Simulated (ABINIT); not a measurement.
# A GW chain in ABINIT: TlCl (Pm-3m), part 2 of 3

How does a plane-wave GW calculation on TlCl (Pm-3m) run from the first input to the gap?

ABINIT 10.8.3; PBE and many-body steps on it, plane waves. Known limits of the many-body steps: not at the basis limit; screening head approximate; coarse k mesh.

So far. Step 2 (Ground state): The gap is indirect, with the least direct gap 0.30 eV higher.

The database entry behind the starting cell differs from later determinations by our own check (0.1 to 0.3 % short, probably kX units), so it need not match the best structure at ambient conditions.

## (3) Bands along the symmetry lines

Level of this step: DFT, PBE with spin-orbit coupling, plane waves, norm-conserving pseudopotentials (ABINIT).

The cheap functional maps the bands first; the places of the edges decide which points the dearer methods must see.

run.abi

```
acell 3*1.0 Angstrom
rprim 
  3.834000000000 0.000000000000 0.000000000000
  0.000000000000 3.834000000000 0.000000000000
  0.000000000000 0.000000000000 3.834000000000
ntypat 2
znucl 81 17
natom 2
typat 1 2
xred 
  0.000000000000 0.000000000000 0.000000000000
  0.500000000000 0.500000000000 0.500000000000
pp_dirpath "pseudos"
pseudos "Tl.upf, Cl.upf"
ecut 34
nspinor 2
iscf -2
irdden 1
kptopt 0
nkpt 26
kpt 
  0.00000000 0.00000000 0.00000000
  0.00000000 0.12500000 0.00000000
  0.00000000 0.25000000 0.00000000
  0.00000000 0.37500000 0.00000000
  0.00000000 0.50000000 0.00000000
  0.12500000 0.50000000 0.00000000
  0.25000000 0.50000000 0.00000000
  0.37500000 0.50000000 0.00000000
  0.50000000 0.50000000 0.00000000
  0.37500000 0.37500000 0.00000000
  0.25000000 0.25000000 0.00000000
  0.12500000 0.12500000 0.00000000
  0.00000000 0.00000000 0.00000000
  0.12500000 0.12500000 0.12500000
  0.25000000 0.25000000 0.25000000
  0.37500000 0.37500000 0.37500000
  0.50000000 0.50000000 0.50000000
  0.37500000 0.50000000 0.37500000
  0.25000000 0.50000000 0.25000000
  0.12500000 0.50000000 0.12500000
  0.00000000 0.50000000 0.00000000
  0.50000000 0.50000000 0.50000000
  0.50000000 0.50000000 0.37500000
  0.50000000 0.50000000 0.25000000
  0.50000000 0.50000000 0.12500000
  0.50000000 0.50000000 0.00000000
istwfk *1
nband 44
nbdbuf 6
tolwfr 1e-08
nstep 40
prtwf 0
prtvol 0
indata_prefix "in"
outdata_prefix "out"
tmpdata_prefix "tmp"
```

Run with:

```console
OMP_NUM_THREADS=1 mpirun -n 8 abinit run.abi > log
```

Numbers of over 12 decimals in the logs are rounded to 6 here.

What it wrote:

```text
.Version 10.8.3 of ABINIT. v10.8.2 released Aug 2026.

 Symmetries : space group Pm -3 m (#221); Bravais cP (primitive cubic)
[... echo of the input left out ...]
== DATASET  1 ==================================================================
-   mpi_nproc: 8, omp_nthreads: 1 (-1 if OMP is not activated)

--- !DatasetInfo
iteration_state: {dtset: 1, }
dimensions: {natom: 2, nkpt: 26, mband: 44, nsppol: 1, nspinor: 2, nspden: 1, mpw: 3695, }
cutoff_energies: {ecut:  34.0, pawecutdg:  -1.0, }
electrons: {nelect:   2.80000000E+01, charge:   0.00000000E+00, occopt:   1.00000000E+00, tsmear:   1.00000000E-02, }

 Real(R)+Recip(G) space primitive vectors, cartesian coordinates (Bohr,Bohr^-1):
 R(1)=  7.2452100  0.0000000  0.0000000  G(1)=  0.1380222  0.0000000  0.0000000
 R(2)=  0.0000000  7.2452100  0.0000000  G(2)=  0.0000000  0.1380222  0.0000000
 R(3)=  0.0000000  0.0000000  7.2452100  G(3)=  0.0000000  0.0000000  0.1380222
 Unit cell volume ucvol=  3.8032330E+02 bohr^3
 Angles (23,13,12)=  9.00000000E+01  9.00000000E+01  9.00000000E+01 degrees

 getcut: wavevector=  0.0000  0.0000  0.0000  ngfft=  40  40  40
         ecut(hartree)=     34.000   => boxcut(ratio)=   2.10332

--- Pseudopotential description ------------------------------------------------
- Tl Generated using ONCVPSP code by D. R. Hamann
- 81.00000  21.00000  180507                  znucl, zion, pspdat
12 -101130 2 -1 2130                          pspcod,pspxc,lmax,lloc,mmax
     nproj     2     4     4     0
     spin-orbit psp
        nprojso     4     4     0
  pspatm : epsatm=   25.89585144
         --- l  ekb(1:nproj) -->
             0    1.953713   16.513386
             1    7.636031    1.323770    0.007350    0.002786
             2    3.910244    0.556719    0.001370    0.000086
  spin-orbit 1    1.448340   -0.382073    0.091366   -0.016378
  spin-orbit 2    0.176669   -0.062355    0.016968   -0.000612
 pspatm: atomic psp has been read  and splines computed

- Cl Generated using ONCVPSP code by D. R. Hamann
- 17.00000   7.00000  180423                  znucl, zion, pspdat
12 -101130 2 -1 1028                          pspcod,pspxc,lmax,lloc,mmax
     nproj     2     3     2     0
     spin-orbit psp
        nprojso     3     4     0
  pspatm : epsatm=    9.13178236
         --- l  ekb(1:nproj) -->
             0    0.698550    8.138938
             1    3.824209    1.109357    0.000464
             2   -2.938426   -0.805416
  spin-orbit 1    0.132832   -0.034678    0.012887
  spin-orbit 2    0.001681    0.000419   -0.000137   -0.000027
 pspatm: atomic psp has been read  and splines computed

--------------------------------------------------------------------------------

================================================================================
 prteigrs : about to open file out_EIG
 Non-SCF case, kpt    1 (  0.00000  0.00000  0.00000), residuals and eigenvalues=
[...]
6.6105E-01  6.6247E-01
 Non-SCF case, kpt    3 (  0.00000  0.25000  0.00000), residuals and eigenvalues=
[...]
6.6151E-01  6.6824E-01
[...]
Non-SCF case, kpt   25 (  0.50000  0.50000  0.12500), residuals and eigenvalues=
[...]
7.2045E-01  7.2071E-01
 Non-SCF case, kpt   26 (  0.50000  0.50000  0.00000), residuals and eigenvalues=
[...]
3.4383E-01  3.4383E-01  4.6084E-01  4.6084E-01  4.6302E-01  4.6302E-01
  5.6491E-01  5.6491E-01  5.6915E-01  5.6915E-01  5.7651E-01  5.7651E-01
  7.0528E-01  7.0531E-01

--- !ResultsGS
iteration_state: {dtset: 1, }
comment   : Summary of ground state results
lattice_vectors:
- [  7.2452100,   0.0000000,   0.0000000, ]
- [  0.0000000,   7.2452100,   0.0000000, ]
- [  0.0000000,   0.0000000,   7.2452100, ]
lattice_lengths: [   7.24521,    7.24521,    7.24521, ]
lattice_angles: [ 90.000,  90.000,  90.000, ] # degrees, (23, 13, 12)
lattice_volume:   3.8032330E+02
convergence: {deltae:  0.000E+00, res2:  0.000E+00, residm:  9.973E-09, diffor:  0.000E+00, }
etotal    :  -2.08355143E+02
entropy   :   0.00000000E+00
fermie    :   1.51919003E-01
cartesian_stress_tensor: null
pressure_GPa: null
xred      :
- [  0.0000E+00,   0.0000E+00,   0.0000E+00, Tl]
- [  5.0000E-01,   5.0000E-01,   5.0000E-01, Cl]
cartesian_forces: null
force_length_stats: {min: null, max: null, mean: null, }

 Integrated electronic density in atomic spheres:
 ------------------------------------------------
 Atom  Sphere_radius  Integrated_density
    1        2.00000         17.29057716
    2        2.00000          5.00934763
================================================================================

 ----iterations are completed or convergence reached----

 Mean square residual over all n,k,spin=   48.558E-10; max=  99.733E-10
 reduced coordinates (array xred) for    2 atoms
       0.000000000000      0.000000000000      0.000000000000
       0.500000000000      0.500000000000      0.500000000000

 cartesian coordinates (angstrom) at end:
[...]
length scales=  1.889726125908  1.889726125908  1.889726125908 bohr
              =  1.000000000000  1.000000000000  1.000000000000 angstroms
 prteigrs : about to open file out_EIG
 Eigenvalues (hartree) for nkpt=  26  k points:
 kpt#   1, nband= 44, wtk=  1.00000, kpt=  0.0000  0.0000  0.0000 (reduced coord)
[...]
kpt#   2, nband= 44, wtk=  1.00000, kpt=  0.0000  0.1250  0.0000 (reduced coord)
[...]
kpt#   3, nband= 44, wtk=  1.00000, kpt=  0.0000  0.2500  0.0000 (reduced coord)
[...]
kpt#  25, nband= 44, wtk=  1.00000, kpt=  0.5000  0.5000  0.1250 (reduced coord)
[...]
0.63750    0.63750    0.72045    0.72071
 kpt#  26, nband= 44, wtk=  1.00000, kpt=  0.5000  0.5000  0.0000 (reduced coord)
[...]
0.04252    0.04252    0.11251    0.11251    0.30660    0.30660    0.34383    0.34383
   0.46084    0.46084    0.46302    0.46302    0.56491    0.56491    0.56915    0.56915
   0.57651    0.57651    0.70528    0.70531

== END DATASET(S) ==============================================================
================================================================================

 -outvars: echo values of variables after computation  --------
            nband          44
             nkpt          26
          spgroup         221
 [... the other variables as echoed above ...]

 Calculation completed.
```

Wall time 29 s (8 MPI ranks of Arm Neoverse V2, shared host); peak memory 0.64 GiB; 3.8 min of CPU time.

This step gave:

| Property | Result |
| --- | --- |
| gap | 1.599 eV |
| k of the valence top | 0, 0.5, 0 |
| k of the conduction bottom | 0.5, 0.5, 0.5 |
| least direct gap | 1.899 eV |

The gap is 1.599 eV, as in the run before at this level.

Electronic bands along the path, in eV, zero at the top of the highest filled band:

| point | band 25 | band 26 | band 27 | band 28 | band 29 | band 30 | band 31 | band 32 |
| --- | --- | --- | --- | --- | --- | --- | --- | --- |
| Γ | -1.49 | -1.49 | -1.49 | -1.49 | 6.25 | 6.25 | 7.81 | 7.81 |
| X | -1.06 | -1.06 | 0.00 | 0.00 | 1.90 | 1.90 | 5.92 | 5.92 |
| M | -2.98 | -2.98 | -1.07 | -1.07 | 4.21 | 4.21 | 5.22 | 5.22 |
| Γ | -1.49 | -1.49 | -1.49 | -1.49 | 6.25 | 6.25 | 7.81 | 7.81 |
| R | -2.01 | -2.01 | -2.01 | -2.01 | 1.60 | 1.60 | 2.89 | 2.89 |
| X | -1.06 | -1.06 | 0.00 | 0.00 | 1.90 | 1.90 | 5.92 | 5.92 |
| jump to R | -2.01 | -2.01 | -2.01 | -2.01 | 1.60 | 1.60 | 2.89 | 2.89 |
| M | -2.98 | -2.98 | -1.07 | -1.07 | 4.21 | 4.21 | 5.22 | 5.22 |

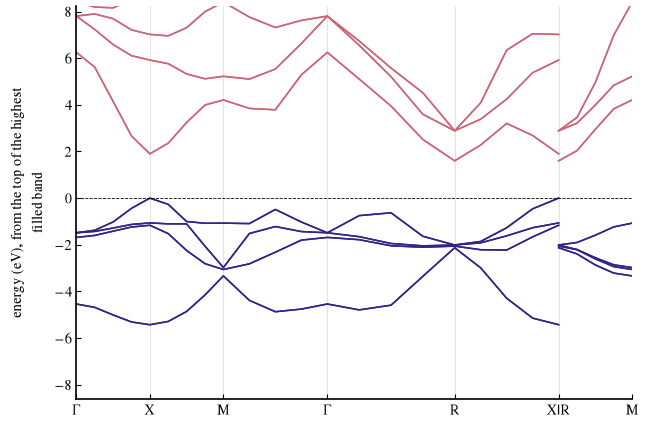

Electronic bands along the path; lines of filled and empty bands in two colours.

## (4) Empty states on the mesh, 4×4×4 mesh, 140 bands

The sums over transitions need many empty states on a uniform mesh; this step solves for them.

run.abi

```
acell 3*1.0 Angstrom
rprim 
  3.834000000000 0.000000000000 0.000000000000
  0.000000000000 3.834000000000 0.000000000000
  0.000000000000 0.000000000000 3.834000000000
ntypat 2
znucl 81 17
natom 2
typat 1 2
xred 
  0.000000000000 0.000000000000 0.000000000000
  0.500000000000 0.500000000000 0.500000000000
pp_dirpath "pseudos"
pseudos "Tl.upf, Cl.upf"
ecut 34
nspinor 2
ngkpt 4 4 4
nshiftk 1
shiftk 0 0 0
kptopt 1
chksymbreak 0
iscf -2
irdden 1
istwfk *1
nband 140
nbdbuf 12
tolwfr 1e-09
nstep 60
prtvol 0
indata_prefix "in"
outdata_prefix "out"
tmpdata_prefix "tmp"
```

What it wrote:

```text
.Version 10.8.3 of ABINIT. v10.8.2 released Aug 2026.

 Symmetries : space group Pm -3 m (#221); Bravais cP (primitive cubic)
[... echo of the input left out ...]
== DATASET  1 ==================================================================
-   mpi_nproc: 8, omp_nthreads: 1 (-1 if OMP is not activated)
-    --> not optimal distribution: autoparal keyword recommended in input file <--

--- !DatasetInfo
iteration_state: {dtset: 1, }
dimensions: {natom: 2, nkpt: 10, mband: 140, nsppol: 1, nspinor: 2, nspden: 1, mpw: 3695, }
cutoff_energies: {ecut:  34.0, pawecutdg:  -1.0, }
electrons: {nelect:   2.80000000E+01, charge:   0.00000000E+00, occopt:   1.00000000E+00, tsmear:   1.00000000E-02, }

 Real(R)+Recip(G) space primitive vectors, cartesian coordinates (Bohr,Bohr^-1):
 R(1)=  7.2452100  0.0000000  0.0000000  G(1)=  0.1380222  0.0000000  0.0000000
 R(2)=  0.0000000  7.2452100  0.0000000  G(2)=  0.0000000  0.1380222  0.0000000
 R(3)=  0.0000000  0.0000000  7.2452100  G(3)=  0.0000000  0.0000000  0.1380222
 Unit cell volume ucvol=  3.8032330E+02 bohr^3
 Angles (23,13,12)=  9.00000000E+01  9.00000000E+01  9.00000000E+01 degrees

 getcut: wavevector=  0.0000  0.0000  0.0000  ngfft=  40  40  40
         ecut(hartree)=     34.000   => boxcut(ratio)=   2.10332

--- Pseudopotential description ------------------------------------------------
- Tl Generated using ONCVPSP code by D. R. Hamann
- 81.00000  21.00000  180507                  znucl, zion, pspdat
12 -101130 2 -1 2130                          pspcod,pspxc,lmax,lloc,mmax
     nproj     2     4     4     0
     spin-orbit psp
        nprojso     4     4     0
  pspatm : epsatm=   25.89585144
         --- l  ekb(1:nproj) -->
             0    1.953713   16.513386
             1    7.636031    1.323770    0.007350    0.002786
             2    3.910244    0.556719    0.001370    0.000086
  spin-orbit 1    1.448340   -0.382073    0.091366   -0.016378
  spin-orbit 2    0.176669   -0.062355    0.016968   -0.000612
 pspatm: atomic psp has been read  and splines computed

- Cl Generated using ONCVPSP code by D. R. Hamann
- 17.00000   7.00000  180423                  znucl, zion, pspdat
12 -101130 2 -1 1028                          pspcod,pspxc,lmax,lloc,mmax
     nproj     2     3     2     0
     spin-orbit psp
        nprojso     3     4     0
  pspatm : epsatm=    9.13178236
         --- l  ekb(1:nproj) -->
             0    0.698550    8.138938
             1    3.824209    1.109357    0.000464
             2   -2.938426   -0.805416
  spin-orbit 1    0.132832   -0.034678    0.012887
  spin-orbit 2    0.001681    0.000419   -0.000137   -0.000027
 pspatm: atomic psp has been read  and splines computed

--------------------------------------------------------------------------------

================================================================================
 prteigrs : about to open file out_EIG
 Non-SCF case, kpt    1 (  0.00000  0.00000  0.00000), residuals and eigenvalues=
  1.64E-10  3.29E-10  3.47E-10  4.39E-10  2.36E-10  3.09E-10  6.56E-10  9.35E-10
  3.08E-10  6.20E-10  1.53E-10  2.22E-10  4.23E-10  8.32E-10  1.99E-10  2.21E-10
  2.79E-10  8.64E-10  2.45E-10  5.83E-10  2.24E-10  9.79E-10  5.23E-10  9.06E-10
[...]
8.22E-07  1.73E-06  5.64E-05  2.95E-04
 -4.4365E+00 -4.4365E+00 -2.9755E+00 -2.9755E+00 -2.2328E+00 -2.2328E+00
 -2.2328E+00 -2.2328E+00 -3.5529E-01 -3.5529E-01 -2.5569E-01 -2.5569E-01
 -2.5569E-01 -2.5569E-01 -1.7710E-01 -1.7710E-01 -1.7710E-01 -1.7710E-01
[...]
1.9404E+00  1.9404E+00  1.9404E+00  1.9404E+00  1.9404E+00  1.9404E+00
  1.9778E+00  1.9778E+00  2.0091E+00  2.0091E+00  2.0091E+00  2.0091E+00
  2.0094E+00  2.0101E+00
 prteigrs : prtvol=0 or 1, do not print more k-points.

--- !ResultsGS
iteration_state: {dtset: 1, }
comment   : Summary of ground state results
lattice_vectors:
- [  7.2452100,   0.0000000,   0.0000000, ]
- [  0.0000000,   7.2452100,   0.0000000, ]
- [  0.0000000,   0.0000000,   7.2452100, ]
lattice_lengths: [   7.24521,    7.24521,    7.24521, ]
lattice_angles: [ 90.000,  90.000,  90.000, ] # degrees, (23, 13, 12)
lattice_volume:   3.8032330E+02
convergence: {deltae:  0.000E+00, res2:  0.000E+00, residm:  9.990E-10, diffor:  0.000E+00, }
etotal    :  -2.08355143E+02
entropy   :   0.00000000E+00
fermie    :   1.51919003E-01
cartesian_stress_tensor: null
pressure_GPa: null
xred      :
- [  0.0000E+00,   0.0000E+00,   0.0000E+00, Tl]
- [  5.0000E-01,   5.0000E-01,   5.0000E-01, Cl]
cartesian_forces: null
force_length_stats: {min: null, max: null, mean: null, }

 Integrated electronic density in atomic spheres:
 ------------------------------------------------
 Atom  Sphere_radius  Integrated_density
    1        2.00000         17.29057716
    2        2.00000          5.00934763
================================================================================

 ----iterations are completed or convergence reached----

 Mean square residual over all n,k,spin=   47.034E-11; max=  99.895E-11
 reduced coordinates (array xred) for    2 atoms
       0.000000000000      0.000000000000      0.000000000000
       0.500000000000      0.500000000000      0.500000000000

 cartesian coordinates (angstrom) at end:
    1      0.000000     0.000000     0.000000
    2      1.917000     1.917000     1.917000
 length scales=  1.889726125908  1.889726125908  1.889726125908 bohr
              =  1.000000000000  1.000000000000  1.000000000000 angstroms
 prteigrs : about to open file out_EIG
 Eigenvalues (hartree) for nkpt=  10  k points:
 kpt#   1, nband=140, wtk=  0.01563, kpt=  0.0000  0.0000  0.0000 (reduced coord)
[...]
1.86898    1.86898    1.86898    1.86898    1.93820    1.93820    1.94044    1.94044
   1.94044    1.94044    1.94044    1.94044    1.97782    1.97782    2.00914    2.00914
   2.00914    2.00914    2.00937    2.01012
 prteigrs : prtvol=0 or 1, do not print more k-points.

== END DATASET(S) ==============================================================
================================================================================

 -outvars: echo values of variables after computation  --------
            nband         140
             nkpt          10
          spgroup         221
 [... the other variables as echoed above ...]

 Calculation completed.
```

Wall time 84 s (8 MPI ranks); peak memory 0.71 GiB; 11 min of CPU time.

This step gave:

* gap: 1.599 eV
* k of the valence top: 0.5, 0, 0
* k of the conduction bottom: 0.5, 0.5, 0.5
* least direct gap: 1.899 eV
* k points computed: 10
* lowest point of the top converged band, above the valence top: 46.31 eV

On this mesh the gap is 1.599 eV.

## (5) Screening, 4×4×4 mesh, 128 bands, screening to 119.7 eV

The RPA dielectric matrix is built and inverted for each q.

This step: RPA screening on PBE with spin-orbit coupling, plane waves, norm-conserving pseudopotentials.

Edit run.abi of step 4 so:

```diff
@@ -21,10 +21,11 @@
 chksymbreak 0
-iscf -2
-irdden 1
 istwfk *1
-nband 140
-nbdbuf 12
-tolwfr 1e-09
-nstep 60
-prtvol 0
+occopt 1
+irdwfk 1
+optdriver 3
+nband 128
+ecuteps 4.4
+inclvkb 0
+awtr 1
+symchi 1
 indata_prefix "in"
```

What it wrote:

```text
.Version 10.8.3 of ABINIT. v10.8.2 released Aug 2026.

 Symmetries : space group Pm -3 m (#221); Bravais cP (primitive cubic)
[... echo of the input left out ...]
== DATASET  1 ==================================================================
-   mpi_nproc: 8, omp_nthreads: 1 (-1 if OMP is not activated)

--- !DatasetInfo
iteration_state: {dtset: 1, }
dimensions: {natom: 2, nkpt: 10, mband: 128, nsppol: 1, nspinor: 2, nspden: 1, mpw: 3695, }
cutoff_energies: {ecut:  34.0, pawecutdg:  -1.0, }
electrons: {nelect:   2.80000000E+01, charge:   0.00000000E+00, occopt:   1.00000000E+00, tsmear:   1.00000000E-02, }

 SCREENING: Calculation of the susceptibility and dielectric matrices

 Based on a program developped by R.W. Godby, V. Olevano, G. Onida, and L. Reining.
 Incorporated in ABINIT by V. Olevano, G.-M. Rignanese, and M. Torrent.
.Using double precision arithmetic ; gwpc =  8

[... cell and pseudopotentials left out ...]
--------------------------------------------------------------------------------

 ==== K-mesh for the wavefunctions ====
 Number of points in the irreducible wedge :    10
[... list of points left out ...]
 Together with 48 symmetry operations and time-reversal symmetry
 yields    64 points in the full Brillouin Zone.

 ==== Q-mesh for the screening function ====
 Number of points in the irreducible wedge :    10
[... list of points left out ...]
 Together with 48 symmetry operations and time-reversal symmetry
 yields    64 points in the full Brillouin Zone.

 setmesh: FFT mesh size selected  =    25x   25x   25
          total number of points  =        15625

 vcoul_init : cutoff-mode = AUXILIARY_FUNCTION
 q-points for optical limit:   1
     1)      0.000010    0.000020    0.000030

- screening: taking advantage of time-reversal symmetry
- Maximum band index for partially occupied states nbvw = 28
- Remaining bands to be divided among processors   nbcw = 100
- Number of bands treated by each node ~12

 Number of electrons calculated from density =   28.0000; Expected =   28.0000
 average of density, n =  0.073622
 r_s =    1.4801
 omega_plasma =   26.1733 [eV]

 calculating chi0 at frequencies [eV] :
  1    0.000000E+00    0.000000E+00
  2    0.000000E+00    2.617328E+01

--------------------------------------------------------------------------------
  q-point number  1        q = ( 0.000000, 0.000000, 0.000000) [r.l.u.]
--------------------------------------------------------------------------------
[... chi0 elements left out ...]
 For q-point:  0.000010 0.000020 0.000030
  dielectric constant =   6.1941
  dielectric constant without local fields =   7.2705

  Average fulfillment of the sum rule on Im[epsilon] for q-point    1 :     54.10  [%]
[... wings left out ...]
  q-point number  2        q = ( 0.250000, 0.000000, 0.000000) [r.l.u.]
--------------------------------------------------------------------------------
[... chi0 elements left out ...]
  Average fulfillment of the sum rule on Im[epsilon] for q-point    2 :     76.22  [%]

 [... 8 further q-points ...]
```

Run time: 59 s. Hardware: 8 MPI ranks; peak memory 2.5 GiB.

This step gave:

```yaml
eps_infinity_with_local_fields_on_this_mesh_along_the_program_s_q_direction: 6.194
the_same_without_local_fields: 7.271
plasma_frequency: 26.17 eV
plane_waves_in_the_screening_matrix: 171
```

Local fields lower ε∞ by 15 %. On a Γ-centred mesh this coarse the value itself is usually too large, while a short band sum pulls it down.

(Part 2 of 3 ends here.)

[Paths, hosts, dates, memory and timing lines, banners, echoed tables and standing remarks are left out of the program output.]

[Logs are printed without paths, hosts, clocks, repeated set-up lines and the standing remarks that a program may print on its own settings, such as how far it seeks lower states.]

[Runs of the session that timed out or met a known fault of the program may be left out.]

[Hosts, paths, dates, database ids (printed as entryN), source tags and the programs' standing remarks are cut or masked in the printed files.]

[G0W0 gaps are taken among the corrected bands and points alone; a level outside them can change the order at an edge.]

[Where the unnamed code stands beside ABINIT at settings called matched, ABINIT's density can come from a denser mesh and the files from another edition; pairs whose starting gaps differed by over 0.03 eV were left out, so agreement reads better than it is.]
